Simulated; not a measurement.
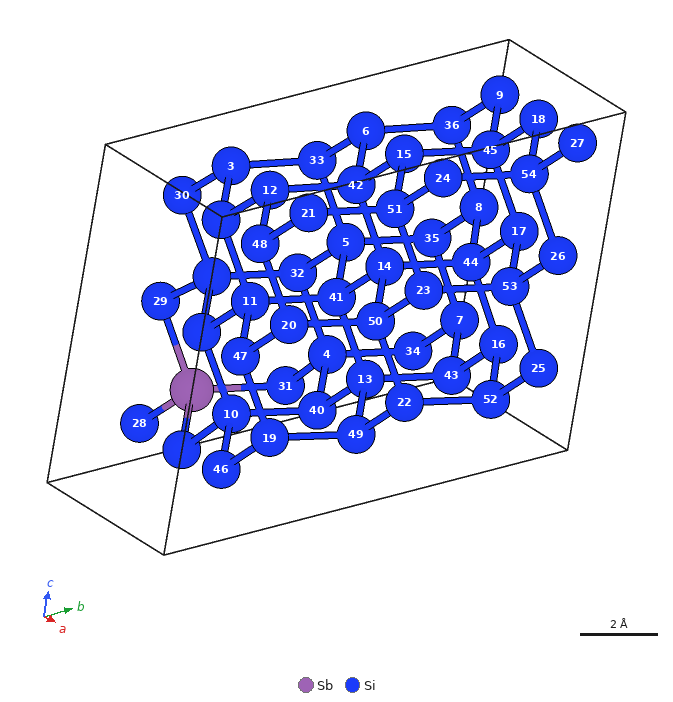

The input geometry (ball-and-stick view of the cell of the calculation, seen slightly off an axis; atoms are numbered from 1 in the order of the input). Near neighbours in the crystal (not all of them lie inside the picture): Sb has 4 Si at 2.55 Å; Si has 4 Si at 2.33 to 2.35 Å; Si has 1 Sb at 2.55 Å and 3 Si at 2.33 Å.

Run report: SbSi$_{53}$, field-gradient calculation (part 1 of 3)

- system: SbSi$_{53}$ (defect cell, 54 atoms in the cell)
- method: DFT, PBE, dispersion d3bjatm, plane waves, PAW, spin-polarised

Figures and captions count atoms from 1; the log counts them from 0 in places.

## Input
```yaml
crystal:
  lattice:
    - [0.0, 8.14068, 8.14068]
    - [8.14068, 0.0, 8.14068]
    - [8.14068, 8.14068, 0.0]
  atoms:
    - { symbol: Sb, position: [0.2501001996, 0.2501001996, 0.2501001996], spin: 1.0 }
    - { symbol: Si, position: [0.2512103376, 0.2512103376, 0.5852751145] }
    - { symbol: Si, position: [0.2512280452, 0.2512280452, 0.9126408726] }
    - { symbol: Si, position: [0.2512103376, 0.5852751145, 0.2512103376] }
    - { symbol: Si, position: [0.2502522797, 0.5833394753, 0.5833394753] }
    - { symbol: Si, position: [0.2512425254, 0.5852350845, 0.9125993937] }
    - { symbol: Si, position: [0.2512280452, 0.9126408726, 0.2512280452] }
    - { symbol: Si, position: [0.2512425254, 0.9125993937, 0.5852350845] }
    - { symbol: Si, position: [0.2505774452, 0.9165747406, 0.9165747406] }
    - { symbol: Si, position: [0.5852751145, 0.2512103376, 0.2512103376] }
    - { symbol: Si, position: [0.5833394753, 0.2502522797, 0.5833394753] }
    - { symbol: Si, position: [0.5852350845, 0.2512425254, 0.9125993937] }
    - { symbol: Si, position: [0.5833394753, 0.5833394753, 0.2502522797] }
    - { symbol: Si, position: [0.5833474926, 0.5833474926, 0.5833474926] }
    - { symbol: Si, position: [0.5838699389, 0.5838699389, 0.9162967647] }
    - { symbol: Si, position: [0.5852350845, 0.9125993937, 0.2512425254] }
    - { symbol: Si, position: [0.5838699389, 0.9162967647, 0.5838699389] }
    - { symbol: Si, position: [0.5838507811, 0.9163080508, 0.9163080508] }
    - { symbol: Si, position: [0.9126408726, 0.2512280452, 0.2512280452] }
    - { symbol: Si, position: [0.9125993937, 0.2512425254, 0.5852350845] }
    - { symbol: Si, position: [0.9165747406, 0.2505774452, 0.9165747406] }
    - { symbol: Si, position: [0.9125993937, 0.5852350845, 0.2512425254] }
    - { symbol: Si, position: [0.9162967647, 0.5838699389, 0.5838699389] }
    - { symbol: Si, position: [0.9163080508, 0.5838507811, 0.9163080508] }
    - { symbol: Si, position: [0.9165747406, 0.9165747406, 0.2505774452] }
    - { symbol: Si, position: [0.9163080508, 0.9163080508, 0.5838507811] }
    - { symbol: Si, position: [0.9165760242, 0.9165760242, 0.9165760242] }
    - { symbol: Si, position: [0.1596798964, 0.1596798964, 0.1596798964] }
    - { symbol: Si, position: [0.1596357642, 0.1596357642, 0.5213718908] }
    - { symbol: Si, position: [0.1662480264, 0.1662480264, 0.8339366366] }
    - { symbol: Si, position: [0.1596357642, 0.5213718908, 0.1596357642] }
    - { symbol: Si, position: [0.1658573369, 0.5006224982, 0.5006224982] }
    - { symbol: Si, position: [0.1658657447, 0.5006350002, 0.8331635056] }
    - { symbol: Si, position: [0.1662480264, 0.8339366366, 0.1662480264] }
    - { symbol: Si, position: [0.1658657447, 0.8331635056, 0.5006350002] }
    - { symbol: Si, position: [0.1662557193, 0.8338987504, 0.8338987504] }
    - { symbol: Si, position: [0.5213718908, 0.1596357642, 0.1596357642] }
    - { symbol: Si, position: [0.5006224982, 0.1658573369, 0.5006224982] }
    - { symbol: Si, position: [0.5006350002, 0.1658657447, 0.8331635056] }
    - { symbol: Si, position: [0.5006224982, 0.5006224982, 0.1658573369] }
    - { symbol: Si, position: [0.5000788043, 0.5000788043, 0.5000788043] }
    - { symbol: Si, position: [0.5006513457, 0.5006513457, 0.8331748174] }
    - { symbol: Si, position: [0.5006350002, 0.8331635056, 0.1658657447] }
    - { symbol: Si, position: [0.5006513457, 0.8331748174, 0.5006513457] }
    - { symbol: Si, position: [0.5003522501, 0.8333281247, 0.8333281247] }
    - { symbol: Si, position: [0.8339366366, 0.1662480264, 0.1662480264] }
    - { symbol: Si, position: [0.8331635056, 0.1658657447, 0.5006350002] }
    - { symbol: Si, position: [0.8338987504, 0.1662557193, 0.8338987504] }
    - { symbol: Si, position: [0.8331635056, 0.5006350002, 0.1658657447] }
    - { symbol: Si, position: [0.8331748174, 0.5006513457, 0.5006513457] }
    - { symbol: Si, position: [0.8333281247, 0.5003522501, 0.8333281247] }
    - { symbol: Si, position: [0.8338987504, 0.8338987504, 0.1662557193] }
    - { symbol: Si, position: [0.8333281247, 0.8333281247, 0.5003522501] }
    - { symbol: Si, position: [0.8333182667, 0.8333182667, 0.8333182667] }
magnetization:
  spin_polarized: true
kpoints:
  mp_grid: { grid: [2, 2, 2] }
scf:
  occupations: { method: fermi_dirac, width: 0.01 }
  initial_density: { chi_scale: 0.3 }
hamiltonian:
  xc: pbe
  pseudopotentials: { kind: paw }
  dispersion: d3bjatm
output:
  forces: true
  stress: true
  populations: true
  efg: { quadrupole_moments_barn: { Sb: -0.543 }, contact_densities: true }
```

Machine: 4 threads of Intel Xeon (Sapphire Rapids), 64 GiB of memory available, shared host.

Launch command:
```bash
dft run input.yaml --threads 4 --pin off --max-ram 8192MiB --backend cpu --events-out ev --progress --plain --runs-dir out
```

## Output
```
Sb: output.efg is read without spin–orbit coupling, which moves field gradients at and beside such atoms by some per cent and up to a factor of two; PAW files take it under magnetization.noncollinear and magnetization.spin_orbit
Engine: dft, x86_64-unknown-linux-gnu
Pseudopotentials: kind: paw
Pseudopotential: Sb, paw, valence charge 15, recommended cutoff 420 eV (normal), Sb.paw
Pseudopotential: Si, paw, valence charge 4, recommended cutoff 420 eV (normal), Si.paw
Functional definition: PBE
  parameter kappa = 0.804
  parameter beta = 0.06672455060314922
  exchange = pbe_x(kappa = kappa, mu = beta*pi^2/3)
  correlation = pbe_c(beta = beta)
Crystal: 54 atoms, lattice volume = 1078.977 Å³
Basis set: ecut = 420 eV, 21187 PW (Γ), exchange–correlation on 160×160×160 points (8 copies of the dense FFT grid, shifted against one another)
Bands: 168, of which v1, the nominal top of the filled ones, is band 114 counted from 1 (113 counted from 0)
Symmetry: 6 space group operations
Space group: R3m (ITA 160), of the structure as read, at distance tolerance 1.0e-4 Å
Magnetic group: BNS 160.65 (UNI 1295), of the structure as read, at distance tolerance 1.0e-4 Å
k-points: 4 of 8
Non-local potential: Sb, projectors of the file, l = 0: 2, l = 1: 2, l = 2: 2, l = 3: 2
Non-local potential: Si, projectors of the file, l = 0: 2, l = 1: 2, l = 2: 2
PAW form: soft (Blöchl's): semilocal exchange-correlation on the pseudo side does not see the compensation charge
PAW one-centre angular grid: Sb, 590 points (default); XC on 64 Gauss nodes
PAW one-centre angular grid: Si, 110 points (default); XC on 64 Gauss nodes
Initial density: superposition of atomic densities (chi_scale 0.3, normalization cell)
Starting moments: Σ|m| = 1 μB on 1 of 54 sites
Initial wavefunctions: pseudopotential atomic-orbital guess
Functional: x = pbe(κ = 0.804, μ = 0.2195149727645171), c = pbe(β = 0.06672455060314922)
SCF iter   1: F=—  HF=-40202.054334 eV  |F-HF|=—  |Δ(HF+E_count)|=         —  Δρ=2.50e-2 (↑2.50e-2 ↓2.47e-2)  dr2=2.26e1  dr2_m=7.65e-1  M=0.126 μB ∫|m|=0.181 μB  β_m=0.30  ethr=3.10e-3  ⟨swp⟩=6.0  Hψ=6184  notcnv=0  defer=137
preconditioner: auto → Kerker (q_TF=auto, 2.104 Å⁻¹)  [metal: Δε(μ)=0.005 eV  Ē_g=8.080 eV  σ=0.010 eV  W_gap=0.13  n_scr=168 (ndim 8)  ℏωp=16.7 eV  f_vac=0.000  D(μ)=51.13/eV (n_scr^D=458)]
spin=Collinear: Kerker preconditioning applied to the charge; magnetization (m = ρ↑ − ρ↓) channel mixes plain (no charge-response kernel on spin).
SCF iter   2: F=—  HF=-40200.097895 eV  |F-HF|=—  |Δ(HF+E_count)|=    1.96e0  Δρ=1.90e-2 (↑1.90e-2 ↓1.88e-2)  dr2=1.39e1  dr2_m=3.81e-1  M=0.112 μB ∫|m|=0.155 μB  β_m=0.30  ethr=3.10e-3  ⟨swp⟩=1.0  Hψ=1552  notcnv=0  defer=175
SCF iter   3: F=—  HF=-40196.836853 eV  |F-HF|=—  |Δ(HF+E_count)|=    3.26e0  Δρ=5.60e-3 (↑4.95e-3 ↓5.60e-3)  dr2=3.28e-1  dr2_m=1.91e-1  M=0.091 μB ∫|m|=0.124 μB  β_m=0.30  ethr=3.10e-3  ⟨swp⟩=3.0  Hψ=2004  notcnv=0  defer=175
SCF iter   4: F=—  HF=-40196.875918 eV  |F-HF|=—  |Δ(HF+E_count)|=   3.91e-2  Δρ=3.92e-3 (↑3.63e-3 ↓3.92e-3)  dr2=2.25e-1  dr2_m=9.36e-2  M=0.081 μB ∫|m|=0.107 μB  β_m=0.30  ethr=1.44e-4  ⟨swp⟩=2.5  Hψ=1696  notcnv=0  defer=348
SCF iter   5: F=—  HF=-40197.020145 eV  |F-HF|=—  |Δ(HF+E_count)|=   1.44e-1  Δρ=2.51e-3 (↑2.51e-3 ↓1.90e-3)  dr2=1.30e-2  dr2_m=4.67e-2  M=0.074 μB ∫|m|=0.093 μB  β_m=0.30  ethr=9.93e-5  ⟨swp⟩=3.0  Hψ=2035  notcnv=0  defer=348
SCF iter   6: F=—  HF=-40197.013735 eV  |F-HF|=—  |Δ(HF+E_count)|=   6.41e-3  Δρ=1.64e-3 (↑1.64e-3 ↓1.46e-3)  dr2=4.62e-3  dr2_m=2.33e-2  M=0.066 μB ∫|m|=0.081 μB  β_m=0.30  ethr=5.75e-6  ⟨swp⟩=2.5  Hψ=1980  notcnv=0  defer=356
SCF iter   7: F=—  HF=-40197.014258 eV  |F-HF|=—  |Δ(HF+E_count)|=   5.23e-4  Δρ=1.15e-3 (↑1.03e-3 ↓1.15e-3)  dr2=1.03e-3  dr2_m=1.16e-2  M=0.059 μB ∫|m|=0.071 μB  β_m=0.30  ethr=2.04e-6  ⟨swp⟩=2.2  Hψ=1978  notcnv=0  defer=356
Mixer restart at iter 7: flushing history
spin-set hold released at iteration 7 (site moments contracting): the magnetisation degrees of freedom join the quasi-Newton model from the next iteration; the mixer history was flushed
SCF iter   8: F=—  HF=-40197.015223 eV  |F-HF|=—  |Δ(HF+E_count)|=   9.65e-4  Δρ=8.01e-4 (↑7.33e-4 ↓8.01e-4)  dr2=7.61e-4  dr2_m=5.77e-3  M=0.054 μB ∫|m|=0.063 μB  β_m=0.65  ethr=4.56e-7  ⟨swp⟩=2.8  Hψ=1246  notcnv=0  defer=354
SCF iter   9: F=—  HF=-40197.016315 eV  |F-HF|=—  |Δ(HF+E_count)|=   1.09e-3  Δρ=3.07e-5 (↑3.07e-5 ↓2.78e-5)  dr2=1.90e-4  dr2_m=3.63e-6  M=0.034 μB ∫|m|=0.037 μB  β_m=0.82  ethr=3.35e-7  ⟨swp⟩=2.0  Hψ=1903  notcnv=0  defer=354
SCF iter  10: F=—  HF=-40197.016314 eV  |F-HF|=—  |Δ(HF+E_count)|=   1.07e-6  Δρ=1.50e-5 (↑1.44e-5 ↓1.50e-5)  dr2=7.45e-5  dr2_m=4.97e-7  M=0.025 μB ∫|m|=0.027 μB  β_m=0.91  ethr=8.38e-8  ⟨swp⟩=1.6  Hψ=1172  notcnv=0  defer=354
SCF iter  11: F=—  HF=-40197.016622 eV  |F-HF|=—  |Δ(HF+E_count)|=   3.09e-4  Δρ=5.47e-6 (↑5.47e-6 ↓4.69e-6)  dr2=1.03e-6  dr2_m=1.96e-7  M=0.010 μB ∫|m|=0.011 μB  β_m=0.96  ethr=3.28e-8  ⟨swp⟩=2.0  Hψ=2212  notcnv=0  defer=354
SCF iter  12: F=—  HF=-40197.016623 eV  |F-HF|=—  |Δ(HF+E_count)|=   9.18e-7  Δρ=1.85e-6 (↑1.85e-6 ↓1.81e-6)  dr2=5.86e-8  dr2_m=2.34e-8  M=0.007 μB ∫|m|=0.007 μB  β_m=0.95  ethr=4.41e-11  ⟨swp⟩=14.2  Hψ=8796  notcnv=0
SCF iter  13: F=—  HF=-40197.016623 eV  |F-HF|=—  |Δ(HF+E_count)|=   1.37e-7  Δρ=9.32e-7 (↑9.32e-7 ↓9.21e-7)  dr2=7.92e-9  dr2_m=7.76e-9  M=0.005 μB ∫|m|=0.005 μB  β_m=0.97  ethr=2.58e-11  ⟨swp⟩=3.6  Hψ=3633  notcnv=0
SCF iter  14: F=—  HF=-40197.016624 eV  |F-HF|=—  |Δ(HF+E_count)|=   8.65e-8  Δρ=5.61e-7 (↑5.61e-7 ↓5.59e-7)  dr2=1.05e-9  dr2_m=3.04e-9  M=0.003 μB ∫|m|=0.004 μB  β_m=0.99  ethr=3.49e-12  ⟨swp⟩=3.0  Hψ=3177  notcnv=0
SCF iter  15: F=—  HF=-40197.016624 eV  |F-HF|=—  |Δ(HF+E_count)|=   5.45e-8  Δρ=2.18e-7 (↑2.09e-7 ↓2.18e-7)  dr2=2.01e-10  dr2_m=4.31e-10  M=0.001 μB ∫|m|=0.001 μB  β_m=0.99  ethr=1.00e-12  ⟨swp⟩=3.2  Hψ=3346  notcnv=0
SCF iter  16: F=-40197.016624 eV  HF=-40197.016624 eV  |F-HF|=1.16e-10  |Δ(HF+E_count)|=   7.86e-9  Δρ=6.32e-8 (↑6.02e-8 ↓6.32e-8)  dr2=1.23e-10  dr2_m=3.09e-11  M=0.000 μB ∫|m|=0.000 μB  ethr=1.00e-12  ⟨swp⟩=3.0  Hψ=3075  notcnv=0
SCF 1 converged in 16 iterations: F = -40197.016624 eV  dr2 = 1.23e-10
  greatest PAW one-centre occupation: 0.996 electrons in one spin orbital (limit 2), on the Sb atom at site 0 (counted from 0), in its partial waves of l = 2
```

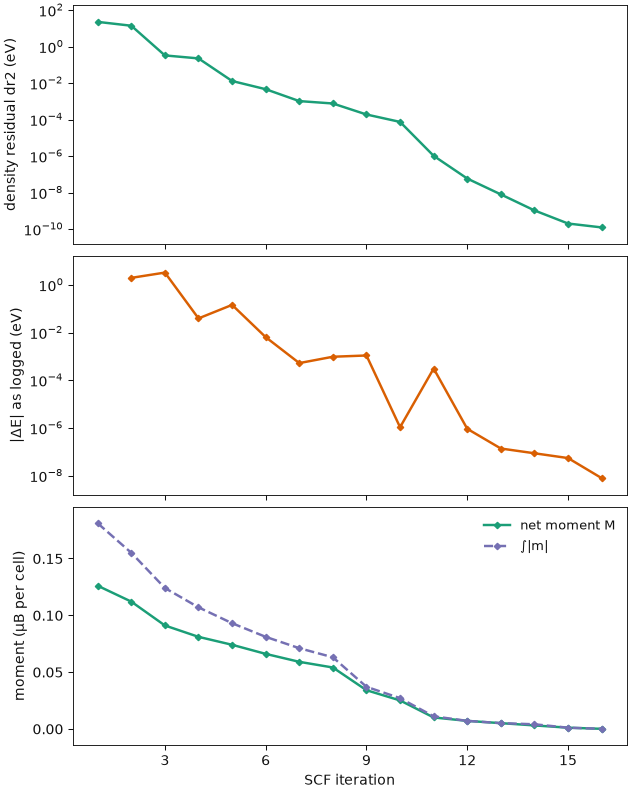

Convergence of the self-consistent field: density residual dr2, size of the energy change and magnetic moment against the SCF iteration. The residual falls at every step. The net moment goes from 0.1 to 0.0 μB per cell, and ∫|m| falls to zero.

```
WARN: the starting moments were not kept: the SCF closed with an absolute magnetisation of 3.5e-4 μB, where they sum to 1 μB in size (1 site). That is at most 0.1 of that sum. Measured as dr2_m measures the in/out step, that magnetisation stands 3.2e-10 eV from none, at or under the dr2_threshold of 1.0e-7 eV: it is no larger than a step whose dr2_m would equal this threshold. The system may hold no moment; this SCF shows only that its start led to no more than that. To try another start: raise the starting moments (crystal.atoms[].spin, magnetization.per_species, magnetization.initial_magnetization, or on a non-collinear deck that types none of these the spinor_matrix: blocks that start its atoms; where the total moment is fixed, keep their sum and leave initial_magnetization as it is; typed ones take the place of any that the run laid by itself, positive ones on a crystal's lanthanoids without a Hubbard term where scf.initial_density.shell_occupations: [] is typed) or, if the notice of its spin-set hold's release reads "site moments contracting" or "site moments show no strong build", lengthen the hold (scf.mixing.spin_hold: { on: { confirm: 4 } }). Each may lead to a state that holds a moment. A second SCF, from the converged charge density, with the starting moments and any scf.initial_density.shell_occupations laid on it anew, would have followed, and was not run: the deck does not ask for one (magnetization.retry_lost_moments is false, the default). To let it run, set magnetization.retry_lost_moments: true and run the deck again, where that key's refused combinations let it; where memory then withholds it, that run's warning says so.
SCF converged after 16 iterations
Magnetization: 0.0003 μB (113.5002 up, 113.4998 down)
Absolute magnetization: 0.0004 μB (∫|ρ↑−ρ↓|, with the PAW one-centre terms)
Spin contamination: 0.0000 ħ² per cell (⟨S²⟩ above its minimum at these occupations)
```

The run behind this (54 atoms in its input) needed 41 s of wall time on 4 threads of Intel Xeon Platinum 8488C (Sapphire Rapids). The machine was shared with other jobs. The program was a development build.
